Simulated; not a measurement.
**CoSi2: relaxing cell and atoms**

The task, for CoSi2: 4 runs in a chain (relaxing cell and atoms).

Computed with an electronic-structure code (DFT PBE, scalar-relativistic, plane waves, PAW, unless a step's input says otherwise).

**What is known from experiment.**

The structural value is a (111) interlayer distance of 3.088 Å, from a specular synchrotron X-ray scan along the normal of a 100-monolayer epitaxial film on Si(111) [3]. The source finds it slightly smaller than in bulk and attributes the difference to strain [3], so it should not be converted into a cubic lattice parameter. Zero-point motion and thermal expansion lengthen the spacing relative to a static lattice, by roughly 0.3 % at room temperature.

Room-temperature resistivity is 16 μΩ cm for a film of about 110 nm on silicon, sputtered and annealed at 750 °C [1], and 17 μΩ cm for a 105 nm film on Si(111) [2]. Both include defect scattering, which a phonon-limited calculation omits.

Superconducting transitions, all measured resistively, depend strongly on the sample:
- about 1.6 K, the highest value in arc-melted polycrystalline bulk [2];
- 1.54 K, 105 nm film on Si(100) [2];
- 1.15 K, 7 nm film on Si(111) [2];
- 1.09 K and 0.73 K, epitaxial films of 100 and 10 monolayers on Si(111), taken at 10 % of the normal-state resistance [3].

The first two are unusually high against the 1.2–1.4 K commonly quoted for bulk. Within each source the thinner film has the lower transition, but thickness alone does not order the combined set. The thinnest films are poor tests of a bulk electron–phonon calculation.

Sources

[1] "Thermal Transport Across Metal Silicide-Silicon Interfaces: An Experimental Comparison between Epitaxial and Non-epitaxial Interfaces" (2016, arXiv:1609.01776)
[2] "Electronic conduction and superconducting properties of CoSi$_2$ films on silicon--an unconventional superconductor with technological potential" (2024, arXiv:2401.17601)
[3] "Growth, Electronic Structure and Superconductivity of Ultrathin Epitaxial CoSi2 Films" (2021, arXiv:2101.08437)

The runs below aren't set against these values.

## Step 1: Starting point

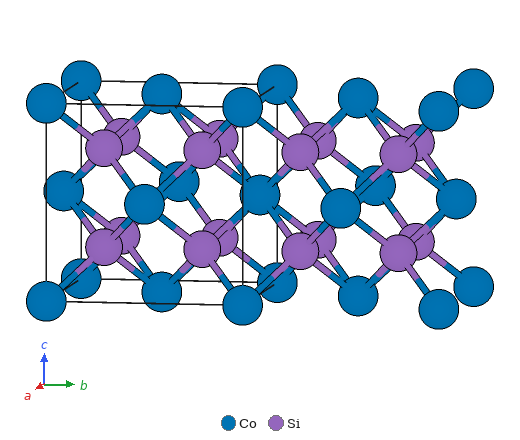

The starting structure, seen slightly off an axis (cobalt blue, silicon purple). 1×2×1 cells are drawn. Atoms on the faces are drawn again on the opposite ones.

As a file:

```cif
data_structure
_symmetry_space_group_name_H-M 'P 1'
_symmetry_Int_Tables_number 1
_cell_length_a 5.3650
_cell_length_b 5.3650
_cell_length_c 5.3650
_cell_angle_alpha 90.000
_cell_angle_beta 90.000
_cell_angle_gamma 90.000
_cell_volume 154.42
loop_
_atom_site_label
_atom_site_type_symbol
_atom_site_fract_x
_atom_site_fract_y
_atom_site_fract_z
_atom_site_occupancy
Co1 Co 0.00000 0.00000 0.00000 1
Co2 Co 0.00000 0.50000 0.50000 1
Co3 Co 0.50000 0.00000 0.50000 1
Co4 Co 0.50000 0.50000 0.00000 1
Si1 Si 0.25000 0.25000 0.25000 1
Si2 Si 0.75000 0.75000 0.75000 1
Si3 Si 0.25000 0.75000 0.75000 1
Si4 Si 0.75000 0.25000 0.25000 1
Si5 Si 0.75000 0.25000 0.75000 1
Si6 Si 0.25000 0.75000 0.25000 1
Si7 Si 0.75000 0.75000 0.25000 1
Si8 Si 0.25000 0.25000 0.75000 1
```

## Step 2: Relaxing cell and atoms: CoSi2, no spin

input.yaml reads:

```yaml
crystal:
  lattice:
    - [5.365, 0.0, 0.0]
    - [0.0, 5.365, 0.0]
    - [0.0, 0.0, 5.365]
  atoms:
    - { symbol: Co, position: [0.0, 0.0, 0.0] }
    - { symbol: Co, position: [0.0, 0.5, 0.5] }
    - { symbol: Co, position: [0.5, 0.0, 0.5] }
    - { symbol: Co, position: [0.5, 0.5, 0.0] }
    - { symbol: Si, position: [0.25, 0.25, 0.25] }
    - { symbol: Si, position: [0.75, 0.75, 0.75] }
    - { symbol: Si, position: [0.25, 0.75, 0.75] }
    - { symbol: Si, position: [0.75, 0.25, 0.25] }
    - { symbol: Si, position: [0.75, 0.25, 0.75] }
    - { symbol: Si, position: [0.25, 0.75, 0.25] }
    - { symbol: Si, position: [0.75, 0.75, 0.25] }
    - { symbol: Si, position: [0.25, 0.25, 0.75] }
scf:
  occupations: { method: methfessel_paxton, width: 0.1 }
output:
  forces: true
  stress: true
  eigenvalues: true
  write_density: true
  write_potential: true
  elf: true
  volumetric_format: npy
kpoints:
  mp_grid: { grid: [10, 10, 10] }
hamiltonian:
  xc: pbe
relax:
  f_tol: 0.005
  adjacent_minimum: "off"
  cell: { stress_tol: 0.03, fix: [shape] }
```

The run is started by

```bash
$ dft run input.yaml --threads 4 --pin off --max-ram 10240MiB --backend cpu --events-out ev --progress --plain --runs-dir out
```

Output:

```text
Warning: RAYON_NUM_THREADS=4 ignored (pool sized by the plan → 4); use --threads N
Engine: dft, aarch64-unknown-linux-gnu
Pseudopotentials: kind: paw
Pseudopotential: Co, paw, valence charge 17, recommended cutoff 420 eV (normal), Co.paw
Pseudopotential: Si, paw, valence charge 4, recommended cutoff 420 eV (normal), Si.paw
Functional definition: PBE
  parameter kappa = 0.804
  parameter beta = 0.06672455060314922
  exchange = pbe_x(kappa = kappa, mu = beta*pi^2/3)
  correlation = pbe_c(beta = beta)
Crystal: 12 atoms, lattice volume = 154.422 Å³
Basis set: ecut = 420 eV, 2969 PW (Γ), exchange–correlation on 72×72×72 points (8 copies of the dense FFT grid, shifted against one another)
Bands: 62, of which v1, the nominal top of the filled ones, is band 50 counted from 1 (49 counted from 0)
Symmetry: 192 space group operations
Space group: Fm-3m (ITA 225), of the structure as read, at distance tolerance 5.4e-5 Å
k-points: 56 of 1000
Non-local potential: Co, projectors of the file, l = 0: 3, l = 1: 2, l = 2: 3, l = 3: 1
Non-local potential: Si, projectors of the file, l = 0: 2, l = 1: 2, l = 2: 2
PAW form: soft (Blöchl's): semilocal exchange-correlation on the pseudo side does not see the compensation charge
PAW one-centre angular grid: Co, 590 points (default); XC on 64 Gauss nodes
PAW one-centre angular grid: Si, 110 points (default); XC on 64 Gauss nodes
Initial density: superposition of atomic densities (neutral atoms: chi_scale 0, normalization atom), corrected by the library's trained network
Initial wavefunctions: pseudopotential atomic-orbital guess
Functional: x = pbe(κ = 0.804, μ = 0.2195149727645171), c = pbe(β = 0.06672455060314922)
SCF iter   1: F=—  HF=-25596.703043 eV  |F-HF|=—  |Δ(HF+E_count)|=         —  Δρ=5.15e-3  dr2=4.03e-2  ethr=1.77e-3  ⟨swp⟩=7.3  Hψ=14309  notcnv=0  defer=30
preconditioner: auto → Kerker (q_TF=auto, 2.538 Å⁻¹)  [metal: Δε(μ)=0.013 eV  Ē_g=6.986 eV  σ=0.100 eV  W_gap=0.11  n_scr=32 (ndim 8)  ℏωp=24.6 eV  f_vac=0.003  D(μ)=4.33/eV (n_scr^D=26)]
SCF iter   2: F=—  HF=-25596.702562 eV  |F-HF|=—  |Δ(HF+E_count)|=   4.81e-4  S|Δr|=    0.00e0  Δρ=3.65e-3  dr2=2.34e-2  ethr=4.03e-5  ⟨swp⟩=2.0  Hψ=5161  notcnv=0  defer=42
SCF iter   3: F=—  HF=-25596.703585 eV  |F-HF|=—  |Δ(HF+E_count)|=   1.02e-3  S|Δr|=    0.00e0  Δρ=4.55e-3  dr2=2.04e-2  ethr=2.34e-5  ⟨swp⟩=2.0  Hψ=4694  notcnv=0  defer=42
SCF iter   4: F=—  HF=-25596.702143 eV  |F-HF|=—  |Δ(HF+E_count)|=   1.44e-3  S|Δr|=    0.00e0  Δρ=2.05e-3  dr2=4.37e-3  ethr=2.04e-5  ⟨swp⟩=1.0  Hψ=3172  notcnv=0  defer=42
SCF iter   5: F=—  HF=-25596.701954 eV  |F-HF|=—  |Δ(HF+E_count)|=   1.89e-4  S|Δr|=    0.00e0  Δρ=8.95e-4  dr2=8.61e-4  ethr=4.37e-6  ⟨swp⟩=1.0  Hψ=3172  notcnv=0  defer=42
SCF iter   6: F=—  HF=-25596.701905 eV  |F-HF|=—  |Δ(HF+E_count)|=   4.86e-5  S|Δr|=    0.00e0  Δρ=1.01e-4  dr2=1.37e-5  ethr=8.61e-7  ⟨swp⟩=2.1  Hψ=4076  notcnv=0  defer=42
SCF iter   7: F=—  HF=-25596.701612 eV  |F-HF|=—  |Δ(HF+E_count)|=   2.93e-4  S|Δr|=    0.00e0  Δρ=2.76e-5  dr2=9.30e-7  ethr=1.37e-8  ⟨swp⟩=2.0  Hψ=5079  notcnv=0  defer=42
SCF iter   8: F=-25596.701612 eV  HF=-25596.701613 eV  |F-HF|=3.94e-8  |Δ(HF+E_count)|=   7.96e-8  S|Δr|=    0.00e0  Δρ=7.03e-6  dr2=4.92e-8  ethr=1.00e-10  ⟨swp⟩=14.0  Hψ=25644  notcnv=0
SCF 1 converged in 8 iterations: F = -25596.701612 eV  dr2 = 4.92e-8
relax step   1: F+E_penalty+E_count = -25596.70161250 eV  Δ(F+E_penalty+E_count) = +0.000e0 eV  max|allowed force component| = 5.313e-18 eV/Å  Δτ_max = 0.0000 Å  P = -0.537 GPa  Ω = 154.422 Å³  fix = [alpha, beta, gamma, b/a, c/a]  (8 SCF iters, dr2 threshold 1.00e-7 eV, accepted)
[... 10 lines left out ...]
relax step   2: F+E_penalty+E_count = -25596.70238082 eV  Δ(F+E_penalty+E_count) = -7.683e-4 eV  max|allowed force component| = 1.802e-17 eV/Å  Δτ_max = 0.0000 Å  P = -0.218 GPa  Ω = 154.147 Å³  energy of the carried Pulay correction = +1.198e-4 eV  fix = [alpha, beta, gamma, b/a, c/a]  (4 SCF iters, dr2 threshold 7.20e-7 eV, accepted)
[... 8 lines left out ...]
relax step   3: F+E_penalty+E_count = -25596.70258989 eV  Δ(F+E_penalty+E_count) = -2.091e-4 eV  max|allowed force component| = 2.366e-17 eV/Å  Δτ_max = 0.0000 Å  P = +0.001 GPa  Ω = 153.959 Å³  energy of the carried Pulay correction = +2.016e-4 eV  fix = [alpha, beta, gamma, b/a, c/a]  (4 SCF iters, dr2 threshold 1.19e-7 eV, accepted)
[... 11 lines left out ...]
relax step   4: F+E_penalty+E_count = -25596.70239531 eV  Δ(F+E_penalty+E_count) = +1.946e-4 eV  max|allowed force component| = 1.958e-17 eV/Å  Δτ_max = 0.0000 Å  P = -0.001 GPa  Ω = 153.959 Å³  fix = [alpha, beta, gamma, b/a, c/a]  stress off target by 1.47e-3 GPa on what of the cell is left free  SCF on the basis re-selected at this cell (its energy is not comparable with the rows above)  (7 SCF iters)
basis re-selected at this cell: Δ(F+E_penalty+E_count) = +1.946e-4 eV, ΔP = -0.002 GPa vs the last step (what re-selecting the basis moved, of the pressure what is left beyond the Pulay correction that the steps carried, after the strain that the cell walked since its last selection, with what the two solves' SCF thresholds leave and, on support functions, any second-order correction that the steps lacked; it is no measure of the basis error at this ecutwfc). This SCF's stress stands 1.47e-3 GPa from its target on what of the cell is left free (relax.cell.stress_tol is 3.00e-2 GPa) and its largest allowed force component is 1.96e-17 eV/Å (relax.f_tol is 5.00e-3 eV/Å): within both
SCF converged after 7 iterations
Stability not checked: this state was not tested for a lower state beside it, because cold or Methfessel-Paxton smearing, or corrected tetrahedra, fill the levels in a way that the test cannot read (fill_not_monotonic; see scf.lower_state_search)
Free energy (F): -25596.702395 eV
Harris-Foulkes:  -25596.702395 eV  (|F-HF|=7.28e-12)
Internal energy: -25596.701991 eV  (E = F + TS)
E sigma→0 (E₀):  -25596.702294 eV
Entropy (-TS):   -0.000404 eV (-0.034 meV/atom)
Fermi energy:    12.837178 eV
--- Per-component energies (eV) ---
  E_band       = -1139.261573
  E_kinetic    = 2189.479025
  E_local      = -16393.862036  (includes V_loc(G=0)·N_el)
  E_nonlocal   = 2004.798335
  E_hartree    = 7132.370139
  E_xc         = -1096.159506
  E_vxc        = -1220.706296  (∫ρ·V_xc dr)
  E_paw        = -10165.670109  (= ΣΔE_a)
  E_vpaw       = -1983.711283  (= ΣTr[D̂ρ^β])
  E_aug_tail   = 0.000630  (compensation charges beyond the density's cutoff)
  E_ewald      = -9267.658469
  E_smearing   = -0.000404  (= −TS)
  E_closure    = 0.000000  (closes the sum)
  Σ components = -25596.702395   (vs F -25596.702395, Δ=0.00e0)
--- Forces (eV/Å), atoms counted from 1 ---
  atom   1  Co    -0.00000000     0.00000000    -0.00000000
  atom   2  Co    -0.00000000     0.00000000    -0.00000000
  atom   3  Co     0.00000000    -0.00000000    -0.00000000
  atom   4  Co     0.00000000     0.00000000     0.00000000
  atom   5  Si     0.00000000    -0.00000000    -0.00000000
  atom   6  Si     0.00000000     0.00000000     0.00000000
  atom   7  Si    -0.00000000    -0.00000000    -0.00000000
  atom   8  Si     0.00000000     0.00000000     0.00000000
  atom   9  Si     0.00000000    -0.00000000    -0.00000000
  atom  10  Si    -0.00000000     0.00000000     0.00000000
  atom  11  Si    -0.00000000    -0.00000000    -0.00000000
  atom  12  Si    -0.00000000     0.00000000     0.00000000
  max |Σ_I F_I| component: 5.78e-18 eV/Å
--- Stress (GPa, compression-positive) ---
       -0.001473      -0.000000      -0.000000
       -0.000000      -0.001473      -0.000000
       -0.000000      -0.000000      -0.001473
  P = ⅓ Tr σ = -0.0015 GPa (-0.015 kbar)
--- Band table (eV; the first three rows and the last of 56) ---
  k-point 0: bands = ["-81.8961", "-81.8960", "-81.8960", "-81.8960", "-45.2134", "-45.2134", "-45.2134", "-45.2119", "-45.2119", "-45.2119", "-45.2119", "-45.2119", "-45.2119", "-45.2110", "-45.2110", "-45.2110", "-0.2726", "3.7974", "3.7974", "3.7974", "5.6568", "5.6568", "5.6568", "6.4146", "6.4146", "6.4146", "8.7764", "8.7764", "8.7764", "9.1876", "9.1876", "9.1876", "9.1876", "9.1876", "9.1876", "10.9081", "10.9081", "10.9081", "10.9081", "10.9081", "10.9081", "10.9381", "10.9381", "10.9381", "10.9554", "10.9554", "11.5325", "11.5325", "11.5325", "13.5871", "14.4471", "14.4471", "14.4471", "15.7851", "15.7851", "15.7851", "16.2752", "16.2752", "16.2752", "16.2793", "16.2793", "16.2793"]
[... 3 lines left out ...]
--- Relaxed structure (3 steps of the walk, 3 accepted, 1 SCFs on fresh bases) ---
  F+E_penalty+E_count = -25596.70239531 eV   max|allowed force component| = 1.958e-17 eV/Å   (the final SCF, on the basis selected at the relaxed cell)
  cell:  # Å, volume = 153.9591 Å³
    - [5.359633568441557, 4.326795442978543e-98, 8.555809298470338e-98]
    - [4.326795442978543e-98, 5.359633568441557, 0.0]
    - [8.555809298470338e-98, 0.0, 5.359633568441557]
  atoms:
    - { symbol: Co, position: [-3.2144055525561054e-35, 1.1086675517541054e-35, 2.136996875120232e-36] }
    - { symbol: Co, position: [-7.534265127730798e-36, 0.5000000000000001, 0.5000000000000001] }
    - { symbol: Co, position: [0.5000000000000001, 4.5778183230531833e-36, 0.5000000000000001] }
    - { symbol: Co, position: [0.5000000000000001, 0.5000000000000001, -2.5489128824913227e-36] }
    - { symbol: Si, position: [0.25000000000000006, 0.25000000000000006, 0.25000000000000006] }
    - { symbol: Si, position: [0.75, 0.75, 0.75] }
    - { symbol: Si, position: [0.25000000000000006, 0.75, 0.75] }
    - { symbol: Si, position: [0.75, 0.25000000000000006, 0.25000000000000006] }
    - { symbol: Si, position: [0.75, 0.25000000000000006, 0.75] }
    - { symbol: Si, position: [0.25000000000000006, 0.75, 0.25000000000000006] }
    - { symbol: Si, position: [0.75, 0.75, 0.25000000000000006] }
    - { symbol: Si, position: [0.25000000000000006, 0.25000000000000006, 0.75] }
```

Wall time 37 s (4 threads of Arm Neoverse V2, shared host); peak memory 0.81 GiB.

Relaxation path:

| step | E - E(step 1) (eV/cell) | largest force component (eV/Å) | pressure (GPa) | volume (Å³) |
| --- | --- | --- | --- | --- |
| 1 | 0.0000 | 0.0000 | -0.54 | 154.42 |
| 2 | -0.0008 | 0.0000 | -0.22 | 154.15 |
| 3 | -0.0010 | 0.0000 | 0.00 | 153.96 |
| 4 | -0.0008 | 0.0000 | 0.00 | 153.96 |

Step 1 is the start. Step 4 repeats the geometry before it on a plane-wave basis chosen anew for that cell, so its energy need not be comparable with the rows above.

|  | before | after | change |
| --- | --- | --- | --- |
| a (Å) | 5.365 | 5.360 | -0.1 % |
| b (Å) | 5.365 | 5.360 | -0.1 % |
| c (Å) | 5.365 | 5.360 | -0.1 % |
| volume (Å³/atom) | 12.87 | 12.83 | -0.3 % |
| shortest distance (Å) | 2.323 | 2.321 | -0.1 % |
| space group (0.01 Å) | Fm-3m | Fm-3m | same |

Forces and stress were held to the start's 192 operations: a distortion of lower symmetry was not tested.

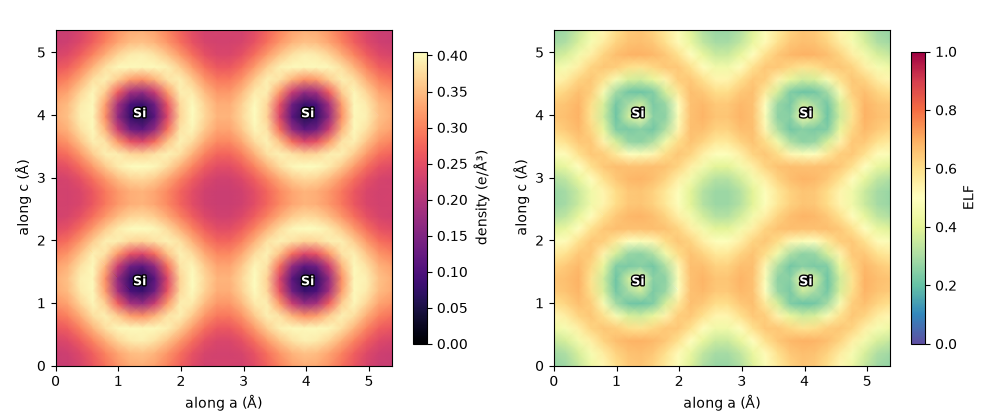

Density (left) and ELF (right) in a lattice plane of the grid's cell (edges 5.36 and 5.36 Å, at 0.250 of the third edge), which holds Si. Only atoms in the plane are labelled. Both are smooth fields of the valence electrons: close to the nuclei they are not physical.

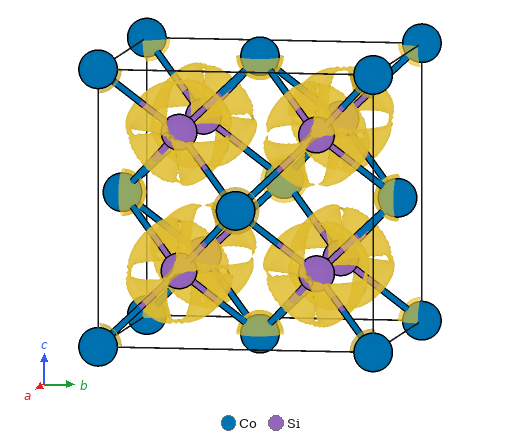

Surface of ELF = 0.69, drawn in one cell.

The highest ELF values outside the cores: 0.75 on the Si–Co line, 0.8 Å from Si.

(Part 1 of 4 ends here.)
